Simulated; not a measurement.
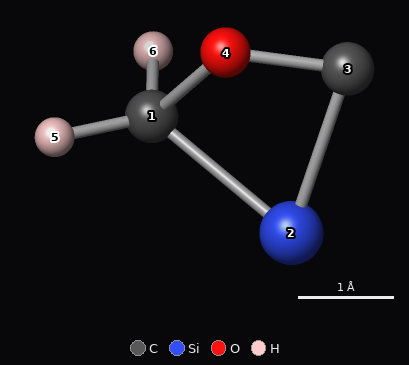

The structure as given in the input (ball-and-stick view, seen at a tilt; atoms are numbered from 1 in the order of the input).

**Single-point calculation, with input and output: C2H2OSi**

- system: C2H2OSi
- method: RKS PBE-D4/def2-TZVPP

The geometry comes from this level: PBE0-D4/def2-TZVP.

Input file
```yaml
crystal:
  periodic: [false, false, false]
  atoms:
    - {symbol: C, position_ang: [-0.255010, 0.513581, -1.092713]}
    - {symbol: Si, position_ang: [1.319165, -0.545274, -0.730456]}
    - {symbol: C, position_ang: [0.532672, -0.096340, 0.981670]}
    - {symbol: O, position_ang: [-0.565078, -0.033050, 0.266454]}
    - {symbol: H, position_ang: [-1.016953, 0.226284, -1.819331]}
    - {symbol: H, position_ang: [-0.206669, 1.590423, -0.969927]}
basis:
  gaussian: {orbitals: def2-TZVPP}
hamiltonian: {xc: pbe, dispersion: d4}
```

Launched with:
```bash
dft run in.yaml --threads 2 --pin off --events-out ev --progress --plain --max-ram 4352MiB
```

Output
```
Functional definition: PBE
  name "PBE"
  cite "Perdew, Burke & Ernzerhof, Phys. Rev. Lett. 77, 3865 (1996) doi:10.1103/PhysRevLett.77.3865"
  parent pbe
  parameter kappa = 0.804
  parameter beta = 0.06672455060314922
  exchange = pbe_x(kappa = kappa, mu = beta*pi^2/3)
  correlation = pbe_c(beta = beta)
917 factors; their error is unknown
mean field evaluation 1: about -12007.9381 eV, gradient 6.3e1 eV
mean field evaluation 2: about -11936.6282 eV, gradient 1.5e2 eV
mean field evaluation 4: about -12011.0354 eV, gradient 4.8e1 eV
mean field evaluation 8: about -12018.6894 eV, gradient 2.4e-1 eV
mean field evaluation 16: about -12018.6615 eV, gradient 3.0e-3 eV
mean field -12018.66149065 eV, -441.6776632399 hartree, gradient 3.9e-5 eV, S^2 0.000000; 1 other end points of the search recorded, 0 dependent functions left out
reference -12018.66152422 eV, -441.6776644736 hartree; 18, 18 occupied and 145, 145 virtual orbitals, 917 factors
Total energy: -12018.79078723 eV, -441.6824148017 hartree
```

Results in brief

| quantity | value |
| --- | --- |
| outcome | converged |
| total energy | −12018.7908 eV |
| mean-field energy | −12018.6615 eV |
| dispersion energy | −0.1293 eV |
| SCF solution under orbital rotations | stable |
| hardware | 2 threads of Arm Neoverse V1, 23 GiB of memory available, shared host |
| wall time | 2 s (CPU time 3.9 s) |
| peak memory | 0.16 GiB |
